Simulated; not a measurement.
**Single-point calculation of ZnSe**

- system: ZnSe (slab, 12 atoms in the cell)
- method: DFT, PBE, plane waves, PAW, no spin polarisation

The structure derives from a Materials Project entry.

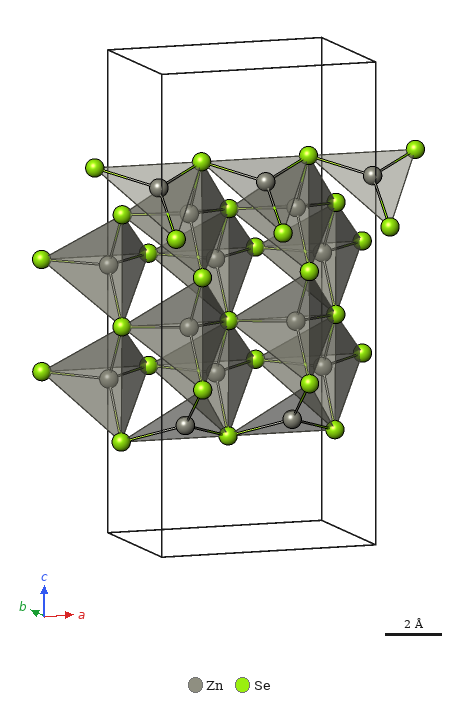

Fig. 1: The input geometry (polyhedral view of the 2 × 1 repeat of the cell, with the vacuum cut short, seen slightly off an axis; polyhedra are completed across the faces of the cell).

Input file
```yaml
crystal:
  lattice:
    - [4.0529671166, 0.0, 0.0]
    - [0.0, 5.7317610641, 0.0]
    - [0.0, 0.0, 25.1324177915]
  atoms:
    - { symbol: Zn, position: [0.5, 0.5560930283, 0.3179479039] }
    - { symbol: Se, position: [0.0, 0.7535994947, 0.291609397] }
    - { symbol: Zn, position: [0.0, -0.0181585289, 0.3744257594] }
    - { symbol: Se, position: [0.5, 0.2339771492, 0.3804766933] }
    - { symbol: Zn, position: [0.5, 0.4864613898, 0.4616699111] }
    - { symbol: Se, position: [0.0, 0.7380273904, 0.4580715574] }
    - { symbol: Zn, position: [0.0, -0.0135386013, 0.5383300914] }
    - { symbol: Se, position: [0.5, 0.2380273986, 0.5419284394] }
    - { symbol: Zn, position: [0.5, 0.4818415147, 0.6255742418] }
    - { symbol: Se, position: [0.0, 0.7339771733, 0.6195233045] }
    - { symbol: Zn, position: [0.0, 0.0560930618, 0.6820520937] }
    - { symbol: Se, position: [0.5, 0.2535995294, 0.7083906071] }
basis:
  ecutwfc: 420
kpoints:
  mp_grid: { grid: [7, 5, 1] }
hamiltonian:
  xc: pbe
scf:
  occupations: { method: gaussian, width: 0.05 }
  convergence: { dr2_threshold: 1.0e-11 }
output:
  forces: true
  eigenvalues: true
efield:
  axis: 3
  dipole_correction: true
  ramp_width: 0.04
```

Launched with:
```bash
dft run input.yaml --threads 4 --pin off --max-ram 8192MiB --backend cpu --events-out ev --progress --plain --runs-dir out
```

Output
```
Engine: dft, x86_64-unknown-linux-gnu
Pseudopotentials: kind: paw
Pseudopotential: Zn, paw, valence charge 12, recommended cutoff 420 eV (normal), Zn.paw
Pseudopotential: Se, paw, valence charge 16, recommended cutoff 420 eV (normal), Se.paw
Functional definition: PBE
  parameter kappa = 0.804
  parameter beta = 0.06672455060314922
  exchange = pbe_x(kappa = kappa, mu = beta*pi^2/3)
  correlation = pbe_c(beta = beta)
Crystal: 12 atoms, lattice volume = 583.842 Å³
Basis set: ecut = 420 eV, 11433 PW (Γ), exchange–correlation on 60×80×360 points (8 copies of the dense FFT grid, shifted against one another)
Bands: 101, of which v1, the nominal top of the filled ones, is band 84 counted from 1 (83 counted from 0)
Symmetry: 2 space group operations
k-points: 12 of 35 (time reversal used)
Non-local potential: Zn, projectors of the file, l = 0: 2, l = 1: 2, l = 2: 3, l = 3: 1
Non-local potential: Se, projectors of the file, l = 0: 2, l = 1: 2, l = 2: 3, l = 3: 1
PAW form: soft (Blöchl's): semilocal exchange-correlation on the pseudo side does not see the compensation charge
PAW one-centre angular grid: Zn, 590 points (default); XC on 64 Gauss nodes
PAW one-centre angular grid: Se, 590 points (default); XC on 64 Gauss nodes
Initial density: superposition of atomic densities (neutral atoms: chi_scale 0, normalization atom), corrected by the library's trained network
Initial wavefunctions: pseudopotential atomic-orbital guess
Functional: x = pbe(κ = 0.804, μ = 0.2195149727645171), c = pbe(β = 0.06672455060314922)
SCF iter   1: F=—  HF=-52736.321908 eV  |F-HF|=—  |Δ(HF+E_count)|=         —  Δρ=9.68e-4  dr2=4.30e-2  ethr=1.77e-3  p=0.000 e·Å  D=3.48e-9 V/Å  ΔV_dip=-0.00 eV  dr2_dipole=1.10e-9  V_vac-E_F(+/−)=4.66/4.66 eV  ⟨swp⟩=9.7  Hψ=5628  notcnv=0  defer=29
efield: sawtooth ramp at fractional position 0.9800 (placed from the atoms, in the widest stretch of the axis that holds none; the zero of the levels goes with the place), width 0.0400; the density the first Hamiltonian is built on has a dipole p = 0.000 e·Å; the dipole correction subtracts the counter field D = 3.48e-9 V/Å, which shifts the + side's vacuum level by -0.00 eV against the − side's; the planar-averaged density in the ramp window peaks in size at 8.2e-6 e/Å³
preconditioner: auto → Resta (q_TF=auto, 2.217 Å⁻¹)  ε∞=3.3  [insulator: Δε(μ)=1.586 eV  Ē_g=10.523 eV  σ=0.050 eV  W_gap=1.00  n_scr=114 (ndim 8)  ℏωp=16.0 eV  f_vac=0.514  D(μ)=0.00/eV (n_scr^D=0)  ε∞_Penn≈3.3  vacuum switching on, ρ_ref=8.0e-3 e/Å³]
SCF iter   2: F=—  HF=-52736.317587 eV  |F-HF|=—  |Δ(HF+E_count)|=   4.32e-3  Δρ=5.67e-4  dr2=2.81e-3  ethr=2.56e-5  p=-0.000 e·Å  D=-6.08e-6 V/Å  ΔV_dip=0.00 eV  dr2_dipole=2.22e-9  V_vac-E_F(+/−)=4.83/4.83 eV  ⟨swp⟩=2.0  Hψ=1671  notcnv=0  defer=108
SCF iter   3: F=—  HF=-52736.317726 eV  |F-HF|=—  |Δ(HF+E_count)|=   1.39e-4  Δρ=2.62e-4  dr2=6.53e-4  ethr=1.67e-6  p=0.000 e·Å  D=6.04e-7 V/Å  ΔV_dip=-0.00 eV  dr2_dipole=2.01e-10  V_vac-E_F(+/−)=4.84/4.84 eV  ⟨swp⟩=2.0  Hψ=1697  notcnv=0  defer=108
SCF iter   4: F=—  HF=-52736.318027 eV  |F-HF|=—  |Δ(HF+E_count)|=   3.01e-4  Δρ=1.23e-4  dr2=7.06e-5  ethr=3.89e-7  p=-0.000 e·Å  D=-2.15e-6 V/Å  ΔV_dip=0.00 eV  dr2_dipole=4.45e-10  V_vac-E_F(+/−)=4.86/4.86 eV  ⟨swp⟩=2.0  Hψ=1734  notcnv=0  defer=108
SCF iter   5: F=—  HF=-52736.318103 eV  |F-HF|=—  |Δ(HF+E_count)|=   7.60e-5  Δρ=5.45e-5  dr2=1.74e-5  ethr=4.20e-8  p=0.000 e·Å  D=5.37e-7 V/Å  ΔV_dip=-0.00 eV  dr2_dipole=1.85e-11  V_vac-E_F(+/−)=4.87/4.87 eV  ⟨swp⟩=2.0  Hψ=1673  notcnv=0  defer=108
SCF iter   6: F=—  HF=-52736.318104 eV  |F-HF|=—  |Δ(HF+E_count)|=   7.84e-7  Δρ=1.78e-5  dr2=2.18e-6  ethr=1.03e-8  p=0.000 e·Å  D=6.01e-7 V/Å  ΔV_dip=-0.00 eV  dr2_dipole=2.52e-11  V_vac-E_F(+/−)=4.87/4.87 eV  ⟨swp⟩=2.0  Hψ=1695  notcnv=0  defer=108
SCF iter   7: F=—  HF=-52736.318134 eV  |F-HF|=—  |Δ(HF+E_count)|=   3.03e-5  Δρ=5.27e-6  dr2=2.17e-7  ethr=1.30e-9  p=-0.000 e·Å  D=-3.46e-7 V/Å  ΔV_dip=0.00 eV  dr2_dipole=9.36e-12  V_vac-E_F(+/−)=4.87/4.87 eV  ⟨swp⟩=2.0  Hψ=1865  notcnv=0  defer=108
SCF iter   8: F=—  HF=-52736.318134 eV  |F-HF|=—  |Δ(HF+E_count)|=   3.27e-7  Δρ=2.25e-6  dr2=3.00e-8  ethr=1.29e-10  p=0.000 e·Å  D=8.17e-7 V/Å  ΔV_dip=-0.00 eV  dr2_dipole=5.25e-11  V_vac-E_F(+/−)=4.87/4.87 eV  ⟨swp⟩=2.0  Hψ=2105  notcnv=0  defer=108
SCF iter   9: F=—  HF=-52736.318134 eV  |F-HF|=—  |Δ(HF+E_count)|=   4.05e-9  Δρ=1.18e-6  dr2=6.26e-9  ethr=1.79e-11  p=-0.000 e·Å  D=-1.32e-7 V/Å  ΔV_dip=0.00 eV  dr2_dipole=2.08e-12  V_vac-E_F(+/−)=4.87/4.87 eV  ⟨swp⟩=2.0  Hψ=2105  notcnv=0  defer=108
SCF iter  10: F=—  HF=-52736.318134 eV  |F-HF|=—  |Δ(HF+E_count)|=   2.07e-9  Δρ=3.25e-7  dr2=7.95e-10  ethr=3.73e-12  p=-0.000 e·Å  D=-4.26e-8 V/Å  ΔV_dip=0.00 eV  dr2_dipole=3.15e-13  V_vac-E_F(+/−)=4.87/4.87 eV  ⟨swp⟩=2.0  Hψ=1673  notcnv=0  defer=108
SCF iter  11: F=—  HF=-52736.318134 eV  |F-HF|=—  |Δ(HF+E_count)|=   1.07e-9  Δρ=1.44e-7  dr2=1.71e-10  ethr=1.00e-12  p=0.000 e·Å  D=8.44e-8 V/Å  ΔV_dip=-0.00 eV  dr2_dipole=3.85e-13  V_vac-E_F(+/−)=4.87/4.87 eV  ⟨swp⟩=2.0  Hψ=2104  notcnv=0  defer=108
SCF iter  12: F=—  HF=-52736.318134 eV  |F-HF|=—  |Δ(HF+E_count)|=  2.18e-10  Δρ=5.57e-8  dr2=2.51e-11  ethr=1.00e-12  p=-0.000 e·Å  D=-1.67e-8 V/Å  ΔV_dip=0.00 eV  dr2_dipole=9.99e-14  V_vac-E_F(+/−)=4.87/4.87 eV  ⟨swp⟩=1.8  Hψ=1137  notcnv=0  defer=108
SCF iter  13: F=-52736.318134 eV  HF=-52736.318134 eV  |F-HF|=0.00e0  |Δ(HF+E_count)|=  2.91e-11  Δρ=2.48e-8  dr2=5.40e-12  ethr=1.00e-12  p=0.000 e·Å  D=7.23e-8 V/Å  ΔV_dip=-0.00 eV  dr2_dipole=2.61e-13  V_vac-E_F(+/−)=4.87/4.87 eV  ⟨swp⟩=16.2  Hψ=7349  notcnv=0
SCF 1 converged in 13 iterations: F = -52736.318134 eV  dr2 = 5.40e-12
  greatest PAW one-centre occupation: 1.000 electrons in one spin orbital (limit 2), on the Se atom at site 11 (counted from 0), in its partial waves of l = 2
```

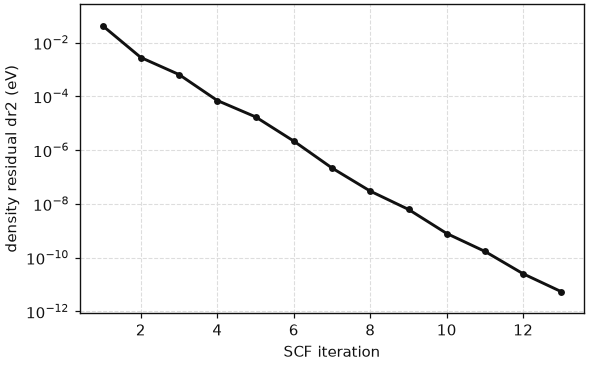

Fig. 2: Convergence of the self-consistent field: density residual dr2 against the SCF iteration. The residual falls at every step.

```
SCF converged after 13 iterations
Free energy (F): -52736.318134 eV
Harris-Foulkes:  -52736.318134 eV  (|F-HF|=0.00e0)
Internal energy: -52736.318134 eV  (E = F + TS)
E sigma→0 (E₀):  -52736.318134 eV
Fermi energy:    0.929204 eV
Dipole field:    D = -0.000000 V/Å  (p = -0.000001 e·Å, saw-weighted, corrected)
Work function:   Φ+ = 4.8691 eV   Φ− = 4.8691 eV
Levels:          The Fermi level and band energies are counted from a zero that moves with the ramp; work functions are not
--- Per-component energies (eV) ---
  E_band       = -3378.602552
  E_kinetic    = 1493.232937
  E_local      = -154675.174843  (includes V_loc(G=0)·N_el)
  E_nonlocal   = 111.592414
  E_hartree    = 75829.641144
  E_xc         = -1444.607227
  E_vxc        = -895.535667  (∫ρ·V_xc dr)
  E_paw        = -22437.676274  (= ΣΔE_a)
  E_vpaw       = -1071.993501  (= ΣTr[D̂ρ^β])
  E_aug_tail   = -0.005613  (compensation charges beyond the density's cutoff)
  E_efield     = 0.000000  (sawtooth field / dipole correction)
  E_vefield    = -0.000000  (∫n·V_field dr)
  E_ewald      = 48386.679328
  E_smearing   = -0.000000  (= −TS)
  E_closure    = -0.000000  (closes the sum)
  Σ components = -52736.318134   (vs F -52736.318134, Δ=0.00e0)
--- Forces (eV/Å), atoms counted from 1 ---
  atom   1  Zn     0.00000000    -0.00232203     0.00228483
  atom   2  Se     0.00000000    -0.00265597     0.00483210
  atom   3  Zn     0.00000000     0.00940502     0.00150103
  atom   4  Se     0.00000000    -0.00359386    -0.00473806
  atom   5  Zn     0.00000000    -0.00755993     0.00562021
  atom   6  Se     0.00000000     0.00672745    -0.01135587
  atom   7  Zn     0.00000000    -0.00756007    -0.00562204
  atom   8  Se     0.00000000     0.00672744     0.01135791
  atom   9  Zn     0.00000000     0.00940406    -0.00150169
  atom  10  Se     0.00000000    -0.00359370     0.00473916
  atom  11  Zn     0.00000000    -0.00232206    -0.00228479
  atom  12  Se     0.00000000    -0.00265620    -0.00483262
  max |Σ_I F_I| component: 1.78e-7 eV/Å
--- Band table (eV; the first three rows and the last of 12) ---
  k-point 0: bands = ["-46.7113", "-46.7113", "-46.7056", "-46.7056", "-46.7050", "-46.7050", "-46.6848", "-46.6848", "-46.6818", "-46.6818", "-46.6396", "-46.6395", "-46.6374", "-46.6373", "-46.6347", "-46.6346", "-46.6336", "-46.6336", "-46.6317", "-46.6316", "-46.3637", "-46.3637", "-46.3565", "-46.3565", "-46.3255", "-46.3255", "-46.2998", "-46.2997", "-46.2940", "-46.2940", "-12.8186", "-12.5805", "-12.2079", "-11.9647", "-11.8253", "-11.8166", "-6.3359", "-6.3316", "-6.3312", "-6.3287", "-6.2627", "-6.2481", "-6.2381", "-6.1999", "-6.1928", "-6.1737", "-6.1504", "-6.1428", "-6.1259", "-6.0905", "-6.0693", "-6.0553", "-6.0356", "-6.0273", "-6.0229", "-6.0095", "-5.9835", "-5.9596", "-5.9579", "-5.9476", "-5.9304", "-5.9097", "-5.8996", "-5.8725", "-5.7729", "-5.7420", "-4.3985", "-4.1498", "-3.5719", "-3.3044", "-2.6077", "-2.3522", "-2.2948", "-1.8127", "-1.7823", "-1.4876", "-1.2756", "-0.9551", "-0.8823", "-0.3969", "-0.2282", "-0.1191", "-0.0427", "0.1067", "1.7517", "2.6150", "3.2664", "3.3713", "3.7223", "3.7912", "4.0183", "4.7448", "5.2488", "5.3179", "5.7742", "6.0238", "6.0543", "6.1145", "6.1214", "6.4716", "6.5007"]
  k-point 1: bands = ["-46.7113", "-46.7113", "-46.7056", "-46.7056", "-46.7050", "-46.7050", "-46.6848", "-46.6848", "-46.6818", "-46.6818", "-46.6396", "-46.6395", "-46.6374", "-46.6373", "-46.6347", "-46.6346", "-46.6336", "-46.6336", "-46.6317", "-46.6317", "-46.3637", "-46.3637", "-46.3565", "-46.3565", "-46.3255", "-46.3255", "-46.2997", "-46.2997", "-46.2940", "-46.2940", "-12.7429", "-12.5254", "-12.1987", "-12.0304", "-11.8706", "-11.8656", "-6.3309", "-6.3264", "-6.3172", "-6.3161", "-6.2456", "-6.2414", "-6.2367", "-6.1998", "-6.1919", "-6.1754", "-6.1618", "-6.1434", "-6.1201", "-6.1125", "-6.0946", "-6.0685", "-6.0342", "-6.0207", "-6.0197", "-6.0009", "-5.9775", "-5.9589", "-5.9540", "-5.9425", "-5.9325", "-5.9051", "-5.8992", "-5.8777", "-5.8088", "-5.7956", "-4.3973", "-4.2137", "-3.9260", "-3.2387", "-2.7037", "-2.1745", "-1.8662", "-1.8244", "-1.6615", "-1.3635", "-1.0501", "-0.9015", "-0.8953", "-0.4420", "-0.3433", "-0.1981", "-0.1817", "-0.1285", "2.3935", "2.6592", "3.1077", "3.3060", "3.6144", "3.6822", "4.0637", "4.6508", "5.1842", "5.3341", "5.8799", "5.9348", "6.2854", "6.3838", "6.4010", "6.5659", "6.5869"]
  k-point 2: bands = ["-46.7113", "-46.7113", "-46.7056", "-46.7056", "-46.7050", "-46.7050", "-46.6848", "-46.6848", "-46.6818", "-46.6818", "-46.6396", "-46.6396", "-46.6374", "-46.6374", "-46.6347", "-46.6347", "-46.6336", "-46.6336", "-46.6317", "-46.6317", "-46.3637", "-46.3637", "-46.3565", "-46.3565", "-46.3255", "-46.3255", "-46.2997", "-46.2997", "-46.2940", "-46.2940", "-12.5398", "-12.3976", "-12.2345", "-12.2234", "-11.9419", "-11.9285", "-6.3191", "-6.3173", "-6.2876", "-6.2873", "-6.2289", "-6.2233", "-6.2146", "-6.2018", "-6.1952", "-6.1924", "-6.1722", "-6.1625", "-6.1541", "-6.1436", "-6.0908", "-6.0817", "-6.0322", "-6.0155", "-6.0155", "-6.0127", "-5.9556", "-5.9538", "-5.9424", "-5.9362", "-5.9163", "-5.9076", "-5.8996", "-5.8992", "-5.8625", "-5.8596", "-4.5693", "-4.4312", "-3.7625", "-3.4892", "-2.7280", "-2.3735", "-1.3667", "-1.2460", "-1.1931", "-1.0289", "-0.8910", "-0.7460", "-0.7270", "-0.6744", "-0.5810", "-0.5639", "-0.4782", "-0.4446", "2.7961", "2.8038", "3.1022", "3.3548", "3.4560", "3.7748", "4.3001", "4.6313", "5.1612", "5.2302", "5.9829", "6.1193", "6.3908", "6.4893", "6.5654", "6.6423", "6.7560"]
  k-point 11: bands = ["-46.7113", "-46.7113", "-46.7056", "-46.7056", "-46.7051", "-46.7051", "-46.6846", "-46.6846", "-46.6818", "-46.6818", "-46.6394", "-46.6394", "-46.6374", "-46.6374", "-46.6346", "-46.6346", "-46.6336", "-46.6336", "-46.6316", "-46.6316", "-46.3635", "-46.3635", "-46.3565", "-46.3565", "-46.3256", "-46.3256", "-46.2997", "-46.2997", "-46.2939", "-46.2939", "-12.1932", "-12.1505", "-12.0217", "-12.0116", "-11.6614", "-11.6586", "-6.2764", "-6.2764", "-6.2182", "-6.2155", "-6.1970", "-6.1958", "-6.1688", "-6.1613", "-6.1512", "-6.1457", "-6.1354", "-6.1343", "-6.0570", "-6.0563", "-6.0376", "-6.0324", "-5.9862", "-5.9824", "-5.9570", "-5.9518", "-5.9449", "-5.9380", "-5.9120", "-5.9066", "-5.8965", "-5.8422", "-5.7935", "-5.7761", "-5.7345", "-5.7181", "-4.7432", "-4.5908", "-4.3492", "-4.2796", "-4.0386", "-4.0200", "-2.5276", "-2.5214", "-1.9971", "-1.9795", "-1.7733", "-1.7345", "-1.2259", "-1.2012", "-1.0201", "-0.9256", "-0.6304", "-0.6125", "2.9649", "3.1786", "3.8526", "3.9588", "4.3637", "4.4231", "4.7850", "5.1714", "5.6370", "5.7392", "6.2467", "6.3695", "6.6230", "6.8185", "6.9893", "7.1479", "7.2596"]
```

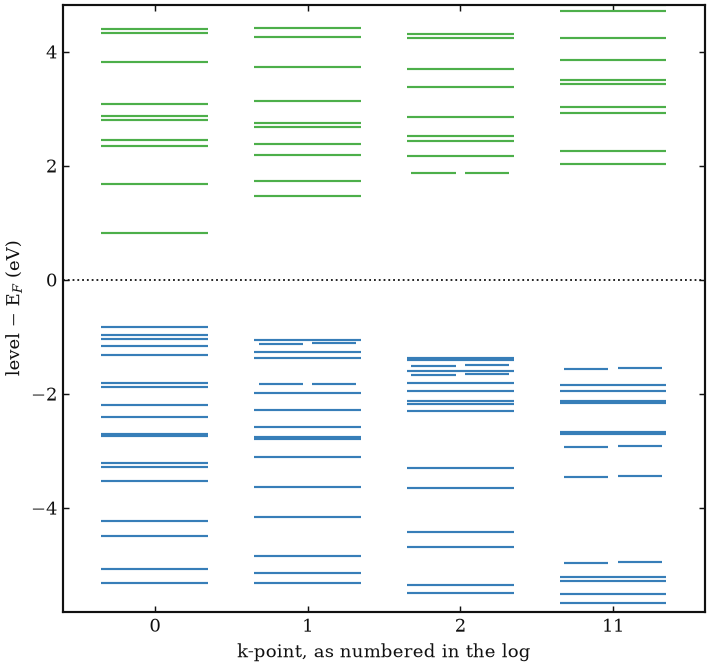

Fig. 3: Kohn–Sham levels near the Fermi level (dotted) at the few k-points that the log prints; levels within 0.02 eV of each other stand side by side. Among these points the highest filled and lowest empty levels are 1.65 eV apart, which is the gap on the mesh.

Summary

```json
{"quantity": "outcome", "value": "converged"}
{"quantity": "electrons treated", "value": "168"}
{"quantity": "free energy", "value": "−52736.3181 eV"}
{"quantity": "Fermi energy", "value": "0.929 eV"}
{"quantity": "gap on the k-point mesh", "value": "1.64 eV"}
{"quantity": "largest force (length of the vector)", "value": "0.013 eV/Å"}
{"quantity": "hardware", "value": "4 threads of Intel Xeon @ 2.50GHz (Skylake/Cascade Lake), 192 GiB of memory available, shared host"}
{"quantity": "wall time", "value": "39 s (CPU time 2.4 min)"}
{"quantity": "peak memory", "value": "1.7 GiB"}
```

Notes

Settings chosen away from the usual ones: scf.convergence.dr2_threshold set to 1e-11.
